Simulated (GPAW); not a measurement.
# Collinear magnetic orders of FePt3 (Isoferroplatinum) with GPAW

Does FePt3 (Isoferroplatinum) prefer parallel or opposed moments, or none?

Main program and level: GPAW 26.7.0; PBE; plane waves with GPAW's PAW setups, scalar-relativistic.

## (1) Set-up

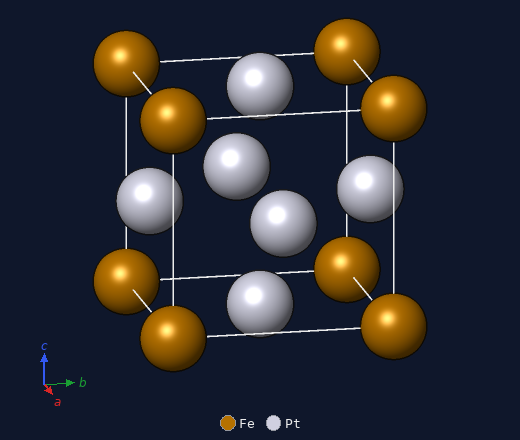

The cell as given, slightly off an axis (iron orange, platinum light grey). Some periodic images of atoms are drawn too.

## (2) Order 1, typed as ferro +

Parallel moments need no larger cell; this start tests for a ferromagnetic state only.

order1.py

```python
import json
import numpy as np
from ase import Atoms
from ase.parallel import paropen, parprint
from gpaw import GPAW

atoms = Atoms(['Fe', 'Pt', 'Pt', 'Pt'],
    cell=[[3.864, 0.0, 0.0],
         [0.0, 3.864, 0.0],
         [0.0, 0.0, 3.864]],
    scaled_positions=[[0.0, 0.0, 0.0],
         [0.0, 0.5, 0.5],
         [0.5, 0.0, 0.5],
         [0.5, 0.5, 0.0]],
    pbc=True,
    magmoms=[2.8, 0.0, 0.0, 0.0])
atoms.calc = GPAW(mode={'name': 'pw', 'ecut': 550},
    xc='PBE',
    kpts={'size': (8, 8, 8), 'gamma': True},
    occupations={'name': 'marzari-vanderbilt', 'width': 0.1},
    convergence={'density': 1e-05, 'energy': 1e-05},
    maxiter=200,
    mixer={'name': 'pulay', 'beta': 0.1, 'nmaxold': 5, 'weight': 100},
    symmetry={'tolerance': 1e-4},
    txt='order1.txt')
e = atoms.get_potential_energy(force_consistent=True)
res = {'free_energy': e, 'energy_sigma0': atoms.get_potential_energy(), 'fermi_energy': atoms.calc.get_fermi_level()}
res['moments'] = atoms.get_magnetic_moments().tolist()
res['total'] = atoms.get_magnetic_moment()
parprint('site moments (muB):', np.round(res['moments'], 3))
parprint(f"total moment: {res['total']:.3f} muB")
parprint(f'free energy: {e:.6f} eV')
atoms.calc.write('order1.gpw')
with paropen('results.json', 'w') as f:
    json.dump(res, f)
```

Started as:

```bash
$ OMP_NUM_THREADS=1 mpirun -n 2 gpaw python order1.py > order1.log
```

The log of the run:

```text
site moments (muB): [3.164 0.354 0.354 0.354]
total moment: 4.257 muB
free energy: -29.044069 eV

--- order1.txt ---
Input parameters:
  mode=PW(ecut=550),
  convergence={'density': 1e-05, 'energy': 1e-05},
  kpts=MonkhorstPack(size=(8, 8, 8), gamma=True),
  maxiter=200,
  mixer=Pulay(name='pulay', nmaxold=5, beta=0.1, weight=100, sigma=0.015, g_ss=None),
  occupations=Occupations(name='marzari-vanderbilt', width=0.1),
  symmetry=Symmetry(tolerance=0.0001),
  xc=XC(name='PBE')

Diagonalizing LCAO Hamiltonian
Converting LCAO to pw mode
   .--------.
  /|        |
 * |        |
 | |        |
 |Pt        |
 | .-Pt-----.
 |/    Pt  /
 Fe-------*

Atoms  # Å, Bohr magnetons
|   | symbol |        x |        y |        z |    initial magnetic moments |
|---|--------|----------|----------|----------|-----------------------------|
| 0 |     Fe | 0.000000 | 0.000000 | 0.000000 | ( 0.0000,  0.0000,  2.8000) |
| 1 |     Pt | 0.000000 | 1.932000 | 1.932000 | ( 0.0000,  0.0000,  0.0000) |
| 2 |     Pt | 1.932000 | 0.000000 | 1.932000 | ( 0.0000,  0.0000,  0.0000) |
| 3 |     Pt | 1.932000 | 1.932000 | 0.000000 | ( 0.0000,  0.0000,  0.0000) |

Unit cell  # Å
| periodic |        x |        y |        z |  lengths |    angles |
|----------|----------|----------|----------|----------|-----------|
|      yes | 3.864000 | 0.000000 | 0.000000 | 3.864000 | 90.000000 |
|      yes | 0.000000 | 3.864000 | 0.000000 | 3.864000 | 90.000000 |
|      yes | 0.000000 | 0.000000 | 3.864000 | 3.864000 | 90.000000 |

Number of symmetries: 48

BZ-sampling:
  Number of BZ points: 512
  Number of IBZ points: 35

  Monkhorst-Pack size: [8, 8, 8]
  Monkhorst-Pack shift: [0.0625, 0.0625, 0.0625]

K-points  # in reciprocal-cell coordinates
|     |                                coordinates |     weight |
|-----|--------------------------------------------|------------|
|   0 | (  0.00000000,   0.00000000,   0.00000000) | 0.00195312 |
|   1 | (  0.12500000,   0.00000000,   0.00000000) | 0.01171875 |
|   2 | (  0.12500000,   0.12500000,   0.00000000) | 0.02343750 |
|   3 | (  0.12500000,   0.12500000,   0.12500000) | 0.01562500 |
|   4 | (  0.25000000,   0.00000000,   0.00000000) | 0.01171875 |
|   5 | (  0.25000000,   0.12500000,   0.00000000) | 0.04687500 |
|   6 | (  0.25000000,   0.12500000,   0.12500000) | 0.04687500 |
|   7 | (  0.25000000,   0.25000000,   0.00000000) | 0.02343750 |
|   8 | (  0.25000000,   0.25000000,   0.12500000) | 0.04687500 |
|   9 | (  0.25000000,   0.25000000,   0.25000000) | 0.01562500 |
| ... |                                            |            |
|  34 | (  0.50000000,   0.50000000,   0.50000000) | 0.00195312 |

Plane wave coefficients: 1743
Cutoff: 550.0 eV

Spin-components: 2 (collinear spins)
Bands:           40
Projectors:      24
Spin-degeneracy: 1
Datatype:        complex128

Parallelization:
  kpt:    2
  domain: 1
  band:   1

Density:
  Valence electrons: 56.0
  Components: 2
  Grid points: [21 21 21]
  Charge: 0.0  # |e|

Potential:
  Grid points: [21 21 21]

species:
  Fe:
    name:    Iron
    Z:       26.0
    valence: 8
    core:    18
    charge:  0.0  # [|e|]
    compensation charges:
      type: gauss
      rc: 0.33  # [Å]
      lmax: 2
    cutoffs:
      filter: 2.06  # [Å]
      core: 2.67  # [Å]
    projectors
    | kind |    occ | energy [eV] | rcut [Å] |
    |------|--------|-------------|----------|
    |   4s |  2.000 |      -5.291 |    1.164 |
    |   4p |  0.000 |      -1.326 |    1.058 |
    |   3d |  6.000 |      -7.505 |    1.058 |
    |    s |        |      21.920 |    1.164 |
    |    p |        |      25.885 |    1.058 |
    |    d |        |      19.706 |    1.058 |

    Using partial waves for Fe as LCAO basis

  Pt:
    name:    Platinum
    Z:       78.0
    valence: 16
    core:    62
    charge:  0.0  # [|e|]
    compensation charges:
      type: gauss
      rc: 0.41  # [Å]
      lmax: 2
    cutoffs:
      filter: 2.26  # [Å]
      core: 2.26  # [Å]
    projectors
    | kind |    occ | energy [eV] | rcut [Å] |
    |------|--------|-------------|----------|
    |   6s |  1.000 |      -5.628 |    1.307 |
    |   5p |  6.000 |     -56.051 |    1.371 |
    |   6p |  0.000 |      -0.845 |    1.371 |
    |   5d |  9.000 |      -6.153 |    1.307 |
    |    s |        |      21.583 |    1.307 |
    |    d |        |      21.058 |    1.307 |

    Using partial waves for Pt as LCAO basis

Reference energy: -1535745.542902  # eV

eigensolver:
  PPCG
  Converge bands: occupied
  niter=2

density mixing:
  Pulay-Mixer
  Linear mixing parameters: 0.1
  Old densities: 5
  Fourier metric: weight=100, sigma=0.015

occupation numbers:
  Marzari-Vanderbilt:
    width: 0.1000  # eV

poisson solver:
  ecut: 4400.0  # eV

xc functional:
  name: PBE with 2 nearest neighbor stencil

convergence criteria:
- Maximum integral of absolute [dens]ity change: 1e-05 electrons / valence electron
- Maximum [total energy] change in last 3 cyles: 1e-05 eV / valence electron
- Maximum integral of absolute [eigenst]ate change: 4e-08 eV^2 / valence electron
maximum number of iterations: 200

SCF iterations
|iter     |      energy | eigst |  dens |  magmom |
|---------|-------------|-------|-------|---------|
|iter:   1|       0s |  -34.025949 | +0.29 |       |  +2.8019|
|iter:   2|       4s |  -31.746464 | -0.97 | -0.76 |  +2.6990|
|iter:   3|       8s |  -29.558583 | -1.68 | -1.04 |  +2.7809|
|iter:   4|      12s |  -29.572650 | -1.43 | -1.18 |  +3.2092|
|iter:   5|      16s |  -29.051070 | -2.20 | -1.17 |  +3.1575|
|iter:   6|      20s |  -29.496677 | -2.66 | -1.37 |  +3.0586|
|iter:   7|      24s |  -29.084917 | -1.79 | -1.20 |  +4.0278|
|iter:   8|      28s |  -29.047357 | -2.90 | -1.65 |  +3.8090|
|iter:   9|      32s |  -29.042492 | -3.10 | -1.72 |  +4.1036|
|iter:  10|      35s |  -29.042078 | -4.24 | -2.29 |  +4.0983|
|iter:  11|      39s |  -29.041966c| -4.86 | -2.24 |  +4.1354|
|iter:  12|      43s |  -29.042606 | -4.93 | -2.45 |  +4.1739|
|iter:  13|      47s |  -29.043454 | -4.96 | -2.68 |  +4.2067|
|iter:  14|      51s |  -29.043559 | -6.38 | -2.91 |  +4.2122|
|iter:  15|      55s |  -29.043960c| -5.30 | -2.95 |  +4.2392|
|iter:  16|      58s |  -29.044017c| -6.10 | -3.31 |  +4.2408|
|iter:  17|      62s |  -29.044043c| -6.82 | -3.41 |  +4.2442|
|iter:  18|      66s |  -29.044068c| -6.00 | -3.49 |  +4.2574|
|iter:  19|      70s |  -29.044067c| -7.58c| -3.93 |  +4.2570|
|iter:  20|      74s |  -29.044066c| -7.96c| -4.01 |  +4.2566|
|iter:  21|      76s |  -29.044066c| -7.51c| -4.08 |  +4.2561|
|iter:  22|      78s |  -29.044065c| -7.96c| -4.06 |  +4.2558|
|iter:  23|      82s |  -29.044067c| -7.67c| -4.05 |  +4.2557|
|iter:  24|      86s |  -29.044068c| -7.82c| -4.21 |  +4.2564|
|iter:  25|      88s |  -29.044069c| -7.61c| -4.54 |  +4.2568|
|iter:  26|      90s |  -29.044069c| -8.37c| -4.81 |  +4.2569|
|iter:  27|      92s |  -29.044069c| -8.24c| -4.84 |  +4.2572|
|iter:  28|      94s |  -29.044069c| -8.38c| -5.00c|  +4.2572|

Converged in 28 steps
Energy contributions relative to reference atoms: (reference = -1535745.542902)

Energy contributions:
  Kinetic:           0.451514
  Coulomb:          -3.714593
  Zero:             -1.532829
  External:          0.000000
  Xc:              -24.245376
  Entropy:          -0.002786
  Spinorbit:         0.000000
  ----------------------------
  Free energy:     -29.044069
  Extrapolated:    -29.044069

dipole moment: (-22.656161, -22.656161, -22.656161)  # |e|*Ang

Total magnetic moment: (0.000000, 0.000000, 4.257172)

Local magnetic moments
|        x |        y |        z |
|----------|----------|----------|
| 0.000000 | 0.000000 | 3.163585 |  # Fe   0
| 0.000000 | 0.000000 | 0.353832 |  # Pt   1
| 0.000000 | 0.000000 | 0.353832 |  # Pt   2
| 0.000000 | 0.000000 | 0.353832 |  # Pt   3

Fermi level: 11.852
Eigenvalues  # (at kpt = [0.000, 0.000, 0.000])
| band index |      eig [eV] | occ [0-1] |      eig [eV] | occ [0-1] |
|------------|---------------|-----------|---------------|-----------|
|          0 |       -41.440 |     1.000 |       -41.181 |     1.000 |
|        ... |               |           |               |           |
|         16 |         7.939 |     1.000 |         8.872 |     1.000 |
|         17 |         7.939 |     1.000 |         8.872 |     1.000 |
|         18 |         7.939 |     1.000 |         8.872 |     1.000 |
|         19 |         9.362 |     1.000 |        10.738 |     1.000 |
|         20 |         9.362 |     1.000 |        10.738 |     1.000 |
|         21 |        10.800 |     1.000 |        12.016 |     0.002 |
|         22 |        10.800 |     1.000 |        12.535 |     0.000 |
|         23 |        10.800 |     1.000 |        12.535 |     0.000 |
|         24 |        10.943 |     1.000 |        12.535 |     0.000 |
|         25 |        10.943 |     1.000 |        12.827 |     0.000 |
|         26 |        11.735 |     1.066 |        12.827 |     0.000 |
|         27 |        12.234 |     0.000 |        13.008 |     0.000 |
|         28 |        12.234 |     0.000 |        13.008 |     0.000 |
|         29 |        12.234 |     0.000 |        13.008 |     0.000 |
|         30 |        13.392 |     0.000 |        13.501 |     0.000 |
|         31 |        13.392 |     0.000 |        13.501 |     0.000 |
|        ... |               |           |               |           |
|         39 |        24.269 |     0.000 |        24.243 |     0.000 |

No gap
No difference between direct/indirect transitions
```

Wall time 1.7 min (2 MPI ranks of Arm Neoverse V2, shared host); peak memory 0.44 GiB.

Spin moment in the augmentation sphere by atom:

```csv
atom,spin moment in the augmentation sphere (μB)
Fe1,3.16
Pt2,0.35
Pt3,0.35
Pt4,0.35
```

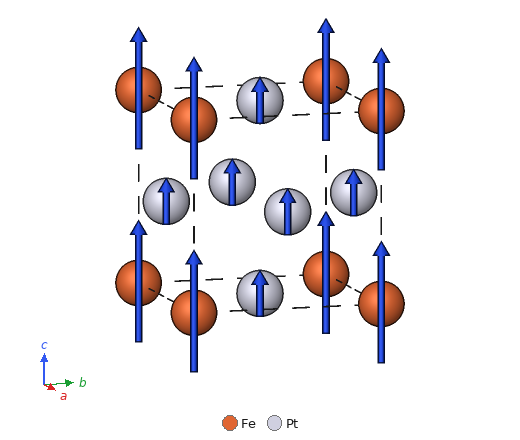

Spin moment in the augmentation sphere as arrows, the longest 3.16 μB. Up and down stand for the sign. Arrows give size and sign along the axis of quantisation, drawn up and down the page. Each arrow also spans its atom, so small moments look longer than they are. Some periodic images of atoms are drawn too.

Read from the output:

```
magnetization : 4.257 μB
final state   : ferromagnetic
```

After 28 cycles the largest moment stands at 3.16 μB.

## (3) Order 2, typed as antiferro q=(0,1/2,1/2) +-

Reversing part of the moments tests the sign of the couplings between them.

This order needs a doubled cell of 8 atoms. Its mesh is chosen so that both cells sample the same points.

order2.py

```python
import json
import numpy as np
from ase import Atoms
from ase.parallel import paropen, parprint
from gpaw import GPAW

atoms = Atoms(['Fe', 'Fe', 'Pt', 'Pt', 'Pt', 'Pt', 'Pt', 'Pt'],
    cell=[[3.864, 0.0, 0.0],
         [0.0, 7.728, 0.0],
         [0.0, 3.864, 3.864]],
    scaled_positions=[[0.0, 0.0, 0.0],
         [0.0, 0.5, 0.0],
         [0.0, 0.0, 0.5],
         [0.0, 0.5, 0.5],
         [0.5, 0.75, 0.5],
         [0.5, 0.25, 0.5],
         [0.5, 0.25, 0.0],
         [0.5, 0.75, 0.0]],
    pbc=True,
    magmoms=[2.8, -2.8, 0.0, 0.0, 0.0, 0.0, 0.0, 0.0])
atoms.calc = GPAW(mode={'name': 'pw', 'ecut': 550},
    xc='PBE',
    kpts={'size': (8, 4, 8), 'gamma': True},
    occupations={'name': 'marzari-vanderbilt', 'width': 0.1},
    convergence={'density': 1e-05, 'energy': 1e-05},
    maxiter=200,
    mixer={'name': 'pulay', 'beta': 0.1, 'nmaxold': 5, 'weight': 100},
    symmetry={'tolerance': 1e-4},
    txt='order2.txt')
e = atoms.get_potential_energy(force_consistent=True)
res = {'free_energy': e, 'energy_sigma0': atoms.get_potential_energy(), 'fermi_energy': atoms.calc.get_fermi_level()}
res['moments'] = atoms.get_magnetic_moments().tolist()
res['total'] = atoms.get_magnetic_moment()
parprint('site moments (muB):', np.round(res['moments'], 3))
parprint(f"total moment: {res['total']:.3f} muB")
parprint(f'free energy: {e:.6f} eV')
atoms.calc.write('order2.gpw')
with paropen('results.json', 'w') as f:
    json.dump(res, f)
```

Started as:

```bash
$ OMP_NUM_THREADS=1 mpirun -n 2 gpaw python order2.py > order2.log
```

The log of the run:

```text
UserWarning: Initial realspace grid (21,42,30) inconsistent with symmetries.
UserWarning: Initial realspace grid (21,42,30) inconsistent with symmetries.
UserWarning: Using symmetrized grid: (21,42,42).

UserWarning: Using symmetrized grid: (21,42,42).

--- order2.txt ---
Input parameters:
  mode=PW(ecut=550),
  convergence={'density': 1e-05, 'energy': 1e-05},
  kpts=MonkhorstPack(size=(8, 4, 8), gamma=True),
  maxiter=200,
  mixer=Pulay(name='pulay', nmaxold=5, beta=0.1, weight=100, sigma=0.015, g_ss=None),
  occupations=Occupations(name='marzari-vanderbilt', width=0.1),
  symmetry=Symmetry(tolerance=0.0001),
  xc=XC(name='PBE')

Diagonalizing LCAO Hamiltonian
Converting LCAO to pw mode

                 Pt
           Pt
              Pt
        Pt      Pt
          Fe
             Pt
       Fe

Atoms  # Å, Bohr magnetons
|   | symbol |        x |        y |        z |    initial magnetic moments |
|---|--------|----------|----------|----------|-----------------------------|
| 0 |     Fe | 0.000000 | 0.000000 | 0.000000 | ( 0.0000,  0.0000,  2.8000) |
| 1 |     Fe | 0.000000 | 3.864000 | 0.000000 | ( 0.0000,  0.0000, -2.8000) |
| 2 |     Pt | 0.000000 | 1.932000 | 1.932000 | ( 0.0000,  0.0000,  0.0000) |
| 3 |     Pt | 0.000000 | 5.796000 | 1.932000 | ( 0.0000,  0.0000,  0.0000) |
| 4 |     Pt | 1.932000 | 7.728000 | 1.932000 | ( 0.0000,  0.0000,  0.0000) |
| 5 |     Pt | 1.932000 | 3.864000 | 1.932000 | ( 0.0000,  0.0000,  0.0000) |
| 6 |     Pt | 1.932000 | 1.932000 | 0.000000 | ( 0.0000,  0.0000,  0.0000) |
| 7 |     Pt | 1.932000 | 5.796000 | 0.000000 | ( 0.0000,  0.0000,  0.0000) |

Number of symmetries: 8

BZ-sampling:
  Number of BZ points: 256
  Number of IBZ points: 65

  Monkhorst-Pack size: [8, 4, 8]
  Monkhorst-Pack shift: [0.0625, 0.125, 0.0625]

Plane wave coefficients: 3435
Cutoff: 550.0 eV

Spin-components: 2 (collinear spins)
Bands:           72
Projectors:      48
Spin-degeneracy: 1
Datatype:        complex128

Parallelization:
  kpt:    2
  domain: 1
  band:   1

Density:
  Valence electrons: 112.0
  Components: 2
  Grid points: [21 42 42]
  Charge: 0.0  # |e|

Potential:
  Grid points: [21 42 42]

[... setups left out ...]
Reference energy: -3071491.085805  # eV

convergence criteria:
- Maximum integral of absolute [dens]ity change: 1e-05 electrons / valence electron
- Maximum [total energy] change in last 3 cyles: 1e-05 eV / valence electron
- Maximum integral of absolute [eigenst]ate change: 4e-08 eV^2 / valence electron
maximum number of iterations: 200

SCF iterations
|iter     |      energy | eigst |  dens |  magmom |
|---------|-------------|-------|-------|---------|
|iter:   1|       0s |  -68.003540 | +0.36 |       |  +0.0000|
|iter:   2|      38s |  -63.445573 | -0.63 | -0.78 |  -0.0000|
|iter:   3|      76s |  -59.427386 | -1.32 | -1.07 |  -0.0000|
|iter:   4|     114s |  -58.841230 | -1.19 | -1.22 |  -0.0000|
|iter:   5|     152s |  -58.161533 | -2.08 | -1.34 |  +0.0000|
|iter:   6|     190s |  -58.173341 | -2.88 | -1.69 |  -0.0000|
|iter:   7|     229s |  -58.243915 | -2.91 | -1.76 |  +0.0000|
|iter:   8|     267s |  -58.277618 | -2.76 | -1.84 |  -0.0000|
|iter:   9|     305s |  -58.275080 | -3.69 | -2.16 |  +0.0000|
```

Wall time 6.4 min (2 MPI ranks); peak memory 1.1 GiB.

The run was cut off at its time limit.

It was cut off while still iterating. More time helps where the residual falls; where it has stalled, the mixing must change.

## (4) Start 3: antiferro q=(0,0,1/2) +-

Reversing part of the moments tests the sign of the couplings between them.

The cell is doubled to 8 atoms to hold this order. Its mesh is chosen so that both cells sample the same points.

order3.py is the script of step 3 with these lines changed:

```diff
@@ -8,12 +8,12 @@
     cell=[[3.864, 0.0, 0.0],
-         [0.0, 7.728, 0.0],
-         [0.0, 3.864, 3.864]],
+         [0.0, 3.864, 0.0],
+         [0.0, 0.0, 7.728]],
     scaled_positions=[[0.0, 0.0, 0.0],
-         [0.0, 0.5, 0.0],
          [0.0, 0.0, 0.5],
-         [0.0, 0.5, 0.5],
-         [0.5, 0.75, 0.5],
-         [0.5, 0.25, 0.5],
-         [0.5, 0.25, 0.0],
-         [0.5, 0.75, 0.0]],
+         [0.0, 0.5, 0.25],
+         [0.0, 0.5, 0.75],
+         [0.5, 0.0, 0.25],
+         [0.5, 0.0, 0.75],
+         [0.5, 0.5, 0.0],
+         [0.5, 0.5, 0.5]],
     pbc=True,
@@ -22,3 +22,3 @@
     xc='PBE',
-    kpts={'size': (8, 4, 8), 'gamma': True},
+    kpts={'size': (8, 8, 4), 'gamma': True},
     occupations={'name': 'marzari-vanderbilt', 'width': 0.1},
@@ -28,3 +28,3 @@
     symmetry={'tolerance': 1e-4},
-    txt='order2.txt')
+    txt='order3.txt')
 e = atoms.get_potential_energy(force_consistent=True)
@@ -36,3 +36,3 @@
 parprint(f'free energy: {e:.6f} eV')
-atoms.calc.write('order2.gpw')
+atoms.calc.write('order3.gpw')
 with paropen('results.json', 'w') as f:
```

Started as:

```bash
$ OMP_NUM_THREADS=1 mpirun -n 2 gpaw python order3.py > order3.log
```

The log of the run:

```text
site moments (muB): [ 3.211 -3.211 -0.    -0.    -0.    -0.     0.16  -0.16 ]
total moment: -0.000 muB
free energy: -58.240946 eV

--- order3.txt ---
Input parameters:
  mode=PW(ecut=550),
  convergence={'density': 1e-05, 'energy': 1e-05},
  kpts=MonkhorstPack(size=(8, 8, 4), gamma=True),
  maxiter=200,
  mixer=Pulay(name='pulay', nmaxold=5, beta=0.1, weight=100, sigma=0.015, g_ss=None),
[...]
|         46 |         9.844 |     1.000 |         9.844 |     1.000 |
[...]
|         56 |        12.399 |     0.000 |        12.399 |     0.000 |
|         57 |        12.457 |     0.000 |        12.457 |     0.000 |
|         58 |        12.457 |     0.000 |        12.457 |     0.000 |
|        ... |               |           |               |           |
|         71 |        20.531 |     0.000 |        20.531 |     0.000 |

No gap
No difference between direct/indirect transitions

[key lines of the parts left out:]
Free energy:     -58.240946
Converged in 24 steps
dipole moment: (-45.346155, -45.346155, -45.333804)  # |e|*Ang
Fermi level: 11.768
```

Run time: 6.9 min. Hardware: 2 MPI ranks; peak memory 0.81 GiB.

Spin moment in the augmentation sphere by atom:

```csv
atom,spin moment in the augmentation sphere (μB)
Fe1,3.21
Fe2,-3.21
Pt3,0.00
Pt4,0.00
Pt5,0.00
Pt6,0.00
Pt7,0.16
Pt8,-0.16
```

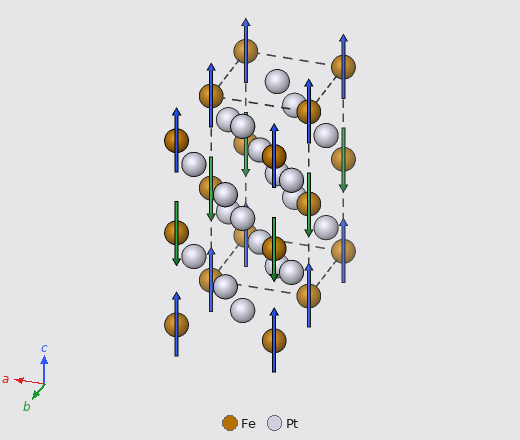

Spin moment in the augmentation sphere as arrows, the longest 3.21 μB. Up and down stand for the sign. Arrows give size and sign along the axis of quantisation, drawn up and down the page. The two directions have two colours. 1×2×1 cells are drawn. Some periodic images of atoms are drawn too.

This step gave:

* magnetization: 0 μB
* final state: antiferromagnetic

It lies 76.4 meV a seeded atom under the first start, and its largest moment is 3.21 μB against 3.16 μB.

(Continued in part 2 of 2.)

[Logs and program files are shortened in this print: banners, set-up blocks, solver, clock and traceback lines can be left out without a mark of their own.]

[Logs are printed without paths, hosts, clocks, repeated set-up lines and the standing remarks that a program may print on its own settings, such as how far it seeks lower states.]

[Hosts, paths, dates, database ids (printed as entryN), source tags and the programs' standing remarks are cut or masked in the printed files.]

[Where a cell is said to come from a database of computed structures, the database is the Materials Project.]
